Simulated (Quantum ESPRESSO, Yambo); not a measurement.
**TiO2 (Anatase): changed settings of a GW run in Yambo**

Aim: change inputs of a GW run on TiO2 (Anatase) and see what moves.

Main program and level: Yambo 5.3.0; PBE and many-body steps on it, plane waves.

### Step 1. Set-up

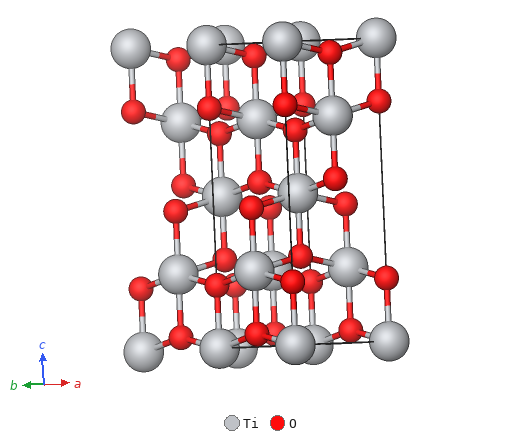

Start, viewed from a free direction; titanium light grey, oxygen red. 1×2×1 cells are drawn. This picture shows the conventional cell, with its axes. Some periodic images of atoms are drawn too.

Structure file:

```xyz
6
Lattice="-1.8921 1.8921 4.7573 1.8921 -1.8921 4.7573 1.8921 1.8921 -4.7573" Properties=species:S:1:pos:R:3 pbc="T T T"
Ti    0.0000    0.0000    0.0000
Ti    0.0000    1.8921    2.3786
O     0.0000    0.0000    1.9800
O     0.0000    1.8921    4.3586
O     0.0000    1.8921    0.3987
O     0.0000    0.0000    7.5346
```

The cell and positions come from the Crystallography Open Database and are kept as given unless a step says otherwise.

### Step 2. Base

This step: Yambo 5.3.0; G0W0 on PBE, plane waves, norm-conserving pseudopotentials.

G0W0 replaces the xc potential by the self-energy, built once from these orbitals. Only a window of levels is corrected, while the sums run over the empty bands that the input names.

gw2.in reads:

```
HF_and_locXC
gw0
dyson
ppa
em1d
rim_cut
RandQpts= 1000000
RandGvec= 1 RL
EXXRLvcs= 76 Ry
VXCRLvcs= 304 Ry
Chimod= "HARTREE"
% BndsRnXp
 1 | 202 |
%
NGsBlkXp= 13 Ry
% LongDrXp
 1 | 1 | 1 |
%
% GbndRnge
 1 | 202 |
%
DysSolver= "n"
ExtendOut
PPAPntXp= 27.21138 eV
% QPkrange
 3 | 3 | 23 | 26 |
 1 | 1 | 23 | 26 |
 9 | 9 | 23 | 26 |
%
```

Command:

```bash
$ OMP_NUM_THREADS=1 mpirun -n 8 yambo -F gw2.in -J gw2 -C gw2 > gw2.log
```

The program printed:

```text
 Yambo, version 5.3.0

 [02] CORE Variables Setup
 =========================

  [... cell, symmetries and grids as in the set-up ...]

  [02.05] Energies & Occupations
  ==============================

  [X] === General ===
  [X] Electronic Temperature                        :  0.000000  0.000000 [eV K]
  [X] Bosonic    Temperature                        :  0.000000  0.000000 [eV K]
  [X] Finite Temperature mode                       : no
  [X] El. density                                   :  0.70458E+24 [cm-3]
  [X] Fermi Level                                   :  7.297606 [eV]

  [X] === Gaps and Widths ===
  [X] Conduction Band Min                           :  2.188734 [eV]
  [X] Valence Band Max                              :  0.000000 [eV]
  [X] Filled Bands                                  :  24
  [X] Empty Bands                                   :    25   461
  [X] Direct Gap                                    :  2.491719 [eV]
  [X] Direct Gap localized at k                     :   9
  [X] Indirect Gap                                  :  2.188734 [eV]
  [X] Indirect Gap between kpts                     :  3  1
  [X] Last valence band width                       :  0.810353 [eV]
  [X] 1st conduction band width                     :  1.464956 [eV]

 [03] Transferred momenta grid and indexing
 ==========================================

 IBZ Q-points                                      :  13
 BZ  Q-points                                      :   64

 K/Q-points units:
 rlu = crystal or reduced units; cc = cartesian coordinates; iku = interal k-units

 Q [ 1]         [rlu]:  0.000000  0.000000  0.000000
 Q [ 2]         [rlu]:  0.55297E-17  0.72474E-16  0.25000
 Q [ 3]         [rlu]: -0.74239E-16 -0.81769E-16 -0.50000
 Q [ 4]         [rlu]:  0.79654E-16  0.25000     -0.51899E-16
 Q [ 5]         [rlu]:  0.22222E-16  0.25000      0.25000
 Q [ 6]         [rlu]:  0.43097E-16 -0.50000     -0.43097E-16
 Q [ 7]         [rlu]:  0.55054E-16 -0.50000      0.25000
 Q [ 8]         [rlu]:  0.250000  0.250000  0.250000
 Q [ 9]         [rlu]:  0.250000  0.250000 -0.250000
 Q [10]         [rlu]:  0.250000  0.500000 -0.500000
 Q [11]         [rlu]:  0.250000 -0.250000  0.250000
 Q [12]         [rlu]:  0.250000  0.750000 -0.500000
 Q [13]         [rlu]:  0.500000  0.500000 -0.500000

 [04] Coloumb potential Random Integration (RIM)
 ===============================================

  [04.01] RIM initialization
  ==========================

  * Diagonal components only detected *

  8 x (sBL volume)        :  0.067444 [a.u.]
  sBZ random points       :  1000000
  Points outside the sBZ  :   7980549
  RL volume               :  0.539553 [a.u.]
  Integrated volume       :  0.540868 [a.u.]

  [04.02] RIM integrals
  =====================

  Gamma point sphere radius             :  0.073836 [a.u.]
  Points outside the sphere             :   800449
  [Int_sBZ(q=0) 1/q^2]*(Vol_sBZ)^(-1/3) =:  7.663677
                                 should be <:  7.795600

  Summary of Coulomb integrals for non-metallic bands |Q|[au] RIM/Bare

  Q [1] 0.100000E-4 0.983077 * Q [9] 0.174727 0.940102
  Q [4] 0.236394 1.086547 * Q [2] 0.310643 1.080598
  Q [10] 0.341967 1.015211 * Q [13] 0.349454 0.987550
  Q [7] 0.356411 1.040044 * Q [11] 0.439316 1.032638
  Q [12] 0.467566 1.010968 * Q [6] 0.472788 1.024280
  Q [5] 0.498879 1.027191 * Q [3] 0.621287 1.019013
  Q [8] 0.645389 1.016315

 [WARNING] [Xp] User bands 1-202 break level degeneracy

 [05] Dipoles
 ============

  [05.01] Setup: observables and procedures
  =========================================

  [WARNING] [x,Vnl] slows the Dipoles computation. To neglect it rename the ns.kb_pp file

 [06] Dynamic Dielectric Matrix (PPA)
 ====================================

 [SLK-Inversion]  Pools        :  2
 [SLK-Inversion]  BLACS grid   :  2  2

 [WR./gw2//ndb.pp]---------------------------------------------------------------
  Brillouin Zone Q/K grids (IBZ/BZ)                :   13   64   13   64
  RL vectors                                       :   7681 [WF]
  Coulomb cutoff potential                         : none
  Electronic Temperature                           :  0.000000 [K]
  Bosonic    Temperature                           :  0.000000 [K]
  PPA    diel. fun.  energies                      : Perdew, Burke & Ernzerhof(X)+Perdew, Burke & Ernzerhof(C)
  wavefunctions                                    : Perdew, Burke & Ernzerhof(X)+Perdew, Burke & Ernzerhof(C)
  Global Gauge                                     : length
  X matrix size                                    :   363
  X band range                                     :    1  202
  X e/h energy range                               : -1.000000 -1.000000 [eV]
  X Time ordering                                  : R
  X Hxc Kernel                                     : HARTREE
  X Drude frequency                                :  0.000000  0.000000
  X poles                                          :  100.0000 [o/o]
  RL vectors in the sum                            :   7681
  [r,Vnl] included                                 : yes
  Field direction                                  :  0.577350E-5  0.577350E-5  0.577350E-5
  BZ energy Double Grid                            : no
  BZ energy DbGd points                            : 0
  BZ Q point size factor                           : -1.000000
  X Optical Averaged directions                    : none

 [07] Local Exchange-Correlation + Non-Local Fock
 ================================================

 [VXC] Plane waves :   41149
 [EXS] Plane waves :   5133

 QP @ state[ 1 ] K range:  1  1
 QP @ state[ 1 ] b range:  23  26
 QP @ state[ 2 ] K range:  3  3
 QP @ state[ 2 ] b range:  23  26
 QP @ state[ 3 ] K range:   9   9
 QP @ state[ 3 ] b range:  23  26

 [xc] Functional : Perdew, Burke & Ernzerhof(X)+Perdew, Burke & Ernzerhof(C)
 [xc] LIBXC used to calculate xc functional
  PP Number of Atomic Species                      :  2
  NLCC RL compoments                               :   41149
  PP Number of Atomic Species                      :  2
  NLCC RL compoments                               :   41149

 [xc] E_xc :  -28.61523 [Ha]
      E_xc :  -57.23046 [Ry]

  Local XC kind (lXC) : Perdew, Burke & Ernzerhof(X)+Perdew, Burke & Ernzerhof(C)
  Non-Local XC kind (nlXC) : Hartree-Fock

  Corrections @ K [1] :  [eV]
 <23|nlXC|23> = -24.44653 -0.31009E-17 <23|lXC|23> = -19.55036 -0.37763E-15
 <24|nlXC|24> = -24.44656 -0.46297E-17 <24|lXC|24> = -19.55036 -0.89997E-24
 <25|nlXC|25> = -11.85498  0.56827E-18 <25|lXC|25> = -19.33989 -0.37763E-15
 <26|nlXC|26> = -12.11651  0.63224E-18 <26|lXC|26> = -20.50579 -0.37763E-15

  Corrections @ K [3] :  [eV]
 <23|nlXC|23> = -24.83824 -0.30366E-17 <23|lXC|23> = -20.08193 -0.19511E-21
 <24|nlXC|24> = -24.83822  0.17025E-17 <24|lXC|24> = -20.08200 -0.37763E-15
[...]
Corrections @ K [9] :  [eV]
[...]
<24|nlXC|24> = -24.96824 -0.62298E-17 <24|lXC|24> = -20.28075 -0.94408E-16
 <25|nlXC|25> = -11.88004 -0.90318E-18 <25|lXC|25> = -19.48808  0.75527E-15
 <26|nlXC|26> = -12.06418  0.31388E-19 <26|lXC|26> = -20.30967  0.37763E-15

 [08] Dyson equation: Newton solver
 ==================================

  [08.01] G0W0 (W PPA)
  ====================

  [  GW  ] Bands range     :    1  202
  [GW/PPA] G damping       :  0.100000 [eV]

  QP @ state[ 1 ] K range:  1  1
  QP @ state[ 1 ] b range:  23  26
  QP @ state[ 2 ] K range:  3  3
  QP @ state[ 2 ] b range:  23  26
  QP @ state[ 3 ] K range:   9   9
  QP @ state[ 3 ] b range:  23  26

   Sc/G bands                                       :    1  202
   Sc/G damping                                     :  0.100000 ev
   Sc bands terminator                              : no
   Sx RL components                                 :   5133

   QP @ state[ 1 ] K range                          :  1  1
   QP @ state[ 1 ] b range                          :  23  26
   QP @ state[ 2 ] K range                          :  3  3
   QP @ state[ 2 ] b range                          :  23  26
   QP @ state[ 3 ] K range                          :   9   9
   QP @ state[ 3 ] b range                          :  23  26
   GF energies kind                                 : Perdew, Burke & Ernzerhof(X)+Perdew, Burke & Ernzerhof(C)
   GF WF`s kind                                     : Perdew, Burke & Ernzerhof(X)+Perdew, Burke & Ernzerhof(C)
   Xs energies kind                                 : Perdew, Burke & Ernzerhof(X)+Perdew, Burke & Ernzerhof(C)
   Xs WF`s kind                                     : Perdew, Burke & Ernzerhof(X)+Perdew, Burke & Ernzerhof(C)

 [11] Game Over & Game summary
```

Run time: 8.8 min. Hardware: 8 MPI ranks of Arm Neoverse V2, shared host; peak memory 8.1 GiB; 70 min of CPU time.

This step gave:

- G0W0 gap on the points computed: 3.665 eV
- starting gap on the mesh: 2.189 eV
- k of the valence top: 0, 0, -0.5
- k of the conduction bottom: 0, 0, 0
- least direct G0W0 gap on the computed points: 3.999 eV
- Z at the valence top: 0.7576
- Z at the conduction bottom: 0.7790

The gap on the mesh goes from 2.19 eV to 3.66 eV, a correction of +1.48 eV.

### Step 3. Core charge in Vxc

gw6.in, as its differences from gw2.in of step 2:

```diff
@@ -29 +29,2 @@
 %
+UseNLCC
```

Command:

```bash
$ OMP_NUM_THREADS=1 mpirun -n 8 yambo -F gw6.in -J gw6,gw2_W -C gw6 > gw6.log
```

The program printed:

```text
 Yambo, version 5.3.0

 [02] CORE Variables Setup
 =========================

  [... cell, symmetries and grids as in the set-up ...]

  [02.05] Energies & Occupations
  ==============================

  [X] === General ===
  [X] Electronic Temperature                        :  0.000000  0.000000 [eV K]
  [X] Bosonic    Temperature                        :  0.000000  0.000000 [eV K]
  [X] Finite Temperature mode                       : no
  [X] El. density                                   :  0.70458E+24 [cm-3]
  [X] Fermi Level                                   :  7.297606 [eV]

  [X] === Gaps and Widths ===
  [X] Conduction Band Min                           :  2.188734 [eV]
  [X] Valence Band Max                              :  0.000000 [eV]
  [X] Filled Bands                                  :  24
  [X] Empty Bands                                   :    25   461
  [X] Direct Gap                                    :  2.491719 [eV]
  [X] Direct Gap localized at k                     :   9
  [X] Indirect Gap                                  :  2.188734 [eV]
  [X] Indirect Gap between kpts                     :  3  1
  [X] Last valence band width                       :  0.810353 [eV]
  [X] 1st conduction band width                     :  1.464956 [eV]

 [03] Transferred momenta grid and indexing
 ==========================================

 IBZ Q-points                                      :  13
 BZ  Q-points                                      :   64

 K/Q-points units:
 rlu = crystal or reduced units; cc = cartesian coordinates; iku = interal k-units

 Q [ 1]         [rlu]:  0.000000  0.000000  0.000000
 Q [ 2]         [rlu]:  0.55297E-17  0.72474E-16  0.25000
 Q [ 3]         [rlu]: -0.74239E-16 -0.81769E-16 -0.50000
[...]
Q [ 8]         [rlu]:  0.250000  0.250000  0.250000
 Q [ 9]         [rlu]:  0.250000  0.250000 -0.250000
 Q [10]         [rlu]:  0.250000  0.500000 -0.500000
 Q [11]         [rlu]:  0.250000 -0.250000  0.250000
 Q [12]         [rlu]:  0.250000  0.750000 -0.500000
 Q [13]         [rlu]:  0.500000  0.500000 -0.500000

 [04] Coloumb potential Random Integration (RIM)
 ===============================================

 Summary of Coulomb integrals for non-metallic bands |Q|[au] RIM/Bare

 Q [1] 0.100000E-4 0.983077 * Q [9] 0.174727 0.940102
 Q [4] 0.236394 1.086547 * Q [2] 0.310643 1.080598
 Q [10] 0.341967 1.015211 * Q [13] 0.349454 0.987550
 Q [7] 0.356411 1.040044 * Q [11] 0.439316 1.032638
 Q [12] 0.467566 1.010968 * Q [6] 0.472788 1.024280
 Q [5] 0.498879 1.027191 * Q [3] 0.621287 1.019013
 Q [8] 0.645389 1.016315

 [WARNING] [Xp] User bands 1-202 break level degeneracy

 [05] Dipoles
 ============

  [05.01] Setup: observables and procedures
  =========================================

 [06] Dynamic Dielectric Matrix (PPA)
 ====================================

   Sc/G bands                                       :    1  202
   Sc/G damping                                     :  0.100000 ev
   Sc bands terminator                              : no
   Sx RL components                                 :   5133

   QP @ state[ 1 ] K range                          :  1  1
   QP @ state[ 1 ] b range                          :  23  26
   QP @ state[ 2 ] K range                          :  3  3
   QP @ state[ 2 ] b range                          :  23  26
   QP @ state[ 3 ] K range                          :   9   9
   QP @ state[ 3 ] b range                          :  23  26
   GF energies kind                                 : Perdew, Burke & Ernzerhof(X)+Perdew, Burke & Ernzerhof(C)
   GF WF`s kind                                     : Perdew, Burke & Ernzerhof(X)+Perdew, Burke & Ernzerhof(C)
   Xs energies kind                                 : Perdew, Burke & Ernzerhof(X)+Perdew, Burke & Ernzerhof(C)
   Xs WF`s kind                                     : Perdew, Burke & Ernzerhof(X)+Perdew, Burke & Ernzerhof(C)

 [11] Game Over & Game summary
```

It took 1.9 min on 8 MPI ranks; peak memory 8.2 GiB; 15 min of CPU time.

This step gave:

- G0W0 gap on the points computed: 3.595 eV
- starting gap on the mesh: 2.189 eV
- k of the valence top: 0, 0, -0.5
- k of the conduction bottom: 0, 0, 0
- least direct G0W0 gap on the computed points: 3.926 eV
- Z at the valence top: 0.7576
- Z at the conduction bottom: 0.7790

Against G0W0 in Yambo (4×4×4 mesh, 202 bands, screening to 176.9 eV, Godby-Needs plasmon pole), the gap moves by −0.070 eV.

(Part 1 of 2 ends here.)

[Paths, hosts, dates, memory and timing lines, banners, echoed tables and standing remarks are left out of the program output.]

[Logs are printed without paths, hosts, clocks, repeated set-up lines and the standing remarks that a program may print on its own settings, such as how far it seeks lower states.]

[Runs of the session that timed out or met a known fault of the program may be left out.]

[Hosts, paths, dates, database ids (printed as entryN), source tags and the programs' standing remarks are cut or masked in the printed files.]

[This study's Quantum ESPRESSO runs used version 7.5.]
